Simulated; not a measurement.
# Single-point calculation, with input and output: C2H4F3N

The run: single-point calculation of C2H4F3N. Method and program: RKS revPBE0/cc-pVTZ-rifit.

Some settings of this run were made unusual or wrong on purpose. The geometry comes from this level: PBE0-D4/def2-TZVP.

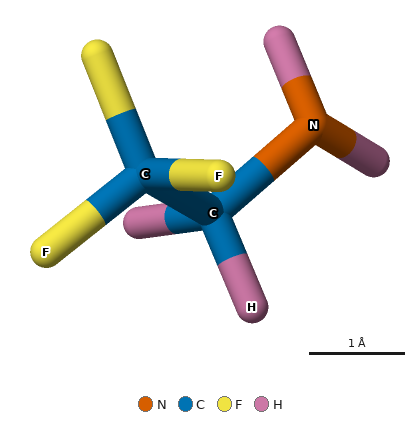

Figure 1. The input geometry (stick view, seen at a tilt).

**Input file**
```yaml
crystal:
  periodic: [false, false, false]
  atoms:
    - {symbol: N, position_ang: [0.383057, -1.325808, -0.254398]}
    - {symbol: C, position_ang: [0.288027, -0.091829, 0.485372]}
    - {symbol: C, position_ang: [-0.354037, 0.981886, -0.361965]}
    - {symbol: F, position_ang: [-1.575437, 0.606824, -0.776688]}
    - {symbol: F, position_ang: [0.359177, 1.282713, -1.445909]}
    - {symbol: F, position_ang: [-0.504283, 2.109539, 0.348722]}
    - {symbol: H, position_ang: [-0.520220, -1.771042, -0.344544]}
    - {symbol: H, position_ang: [1.009770, -1.973949, 0.199735]}
    - {symbol: H, position_ang: [-0.291859, -0.135685, 1.418264]}
    - {symbol: H, position_ang: [1.288905, 0.266151, 0.734312]}
basis:
  gaussian: {orbitals: cc-pVTZ-rifit, fitting: {mean_field: def2-universal-jkfit}}
hamiltonian: {xc: {name: revPBE0}}
output: {forces: true}
```

Machine: 4 threads of Intel Xeon, 15 GiB of memory available, shared host.

Command:
```bash
dft run in.yaml --threads 4 --pin off --events-out ev --progress --plain --max-ram 10444MiB
```

**Output**
```
Functional definition: revPBE0
  name "revPBE0"
  cite "Zhang & Yang, Phys. Rev. Lett. 80, 890 (1998) doi:10.1103/PhysRevLett.80.890"
  cite "Adamo & Barone, J. Chem. Phys. 110, 6158 (1999) doi:10.1063/1.478522"
  cite "Perdew, Burke & Ernzerhof, Phys. Rev. Lett. 77, 3865 (1996) doi:10.1103/PhysRevLett.77.3865"
  parameter a = 0.25
  parameter kappa = 1.245
  parameter beta = 0.06672455060314922
  exchange = (1 - a)*pbe_x(kappa = kappa, mu = beta*pi^2/3) + a*exact_x
  correlation = pbe_c(beta = beta)
530 factors; integrals over basis functions are off by at most 1.5e2 eV
mean field evaluation 1: about -11744.8622 eV, gradient 3.7e1 eV
mean field evaluation 2: about -11744.1985 eV, gradient 4.2e1 eV
mean field evaluation 4: about -11747.2297 eV, gradient 1.8e0 eV
mean field evaluation 8: about -11747.2337 eV, gradient 2.6e-2 eV
mean field -11747.23372974 eV, -431.7028770069 hartree, gradient 3.8e-5 eV, S^2 0.000000; 0 other end points of the search recorded, 0 dependent functions left out
the calculation of the forces begins
reference -11747.23374005 eV, -431.7028773857 hartree; 25, 25 occupied and 581, 581 virtual orbitals, 530 factors
Total energy: -11747.23374005 eV, -431.7028773857 hartree
Atom 0 at     0.383057    -1.325808    -0.254398 Å, force     0.149523     0.352405    -0.249454 eV/Å
Atom 1 at     0.288027    -0.091829     0.485372 Å, force    -0.379467     0.285478    -0.207094 eV/Å
Atom 2 at    -0.354037     0.981886    -0.361965 Å, force    -1.336557     2.040558    -1.678299 eV/Å
Atom 3 at    -1.575437     0.606824    -0.776688 Å, force     2.714456     0.469901     1.020580 eV/Å
Atom 4 at     0.359177     1.282713    -1.445909 Å, force    -1.374334    -0.845517     2.399274 eV/Å
Atom 5 at    -0.504283     2.109539     0.348722 Å, force     0.445291    -2.608029    -1.294225 eV/Å
Atom 6 at    -0.520220    -1.771042    -0.344544 Å, force     0.231329     0.247084     0.242976 eV/Å
Atom 7 at     1.009770    -1.973949     0.199735 Å, force    -0.375072     0.136125     0.031682 eV/Å
Atom 8 at    -0.291859    -0.135685     1.418264 Å, force     0.170130     0.053206    -0.185525 eV/Å
Atom 9 at     1.288905     0.266151     0.734312 Å, force    -0.245299    -0.131211    -0.079916 eV/Å
Dipole moment:     0.069057    -0.326019     0.288950 e Å
```

**Outcome**

- outcome: converged
- total energy: −11747.2337 eV
- SCF solution under orbital rotations: stable
- largest force (length of the vector): 2.961 eV/Å
- dipole moment: 2.12 D
- wall time: 6 s (CPU time 20 s)
- peak memory: 1.4 GiB

**What went wrong**

This input holds a deliberate fault: basis. The program still converged, but the numbers can't be taken as results for the intended system.
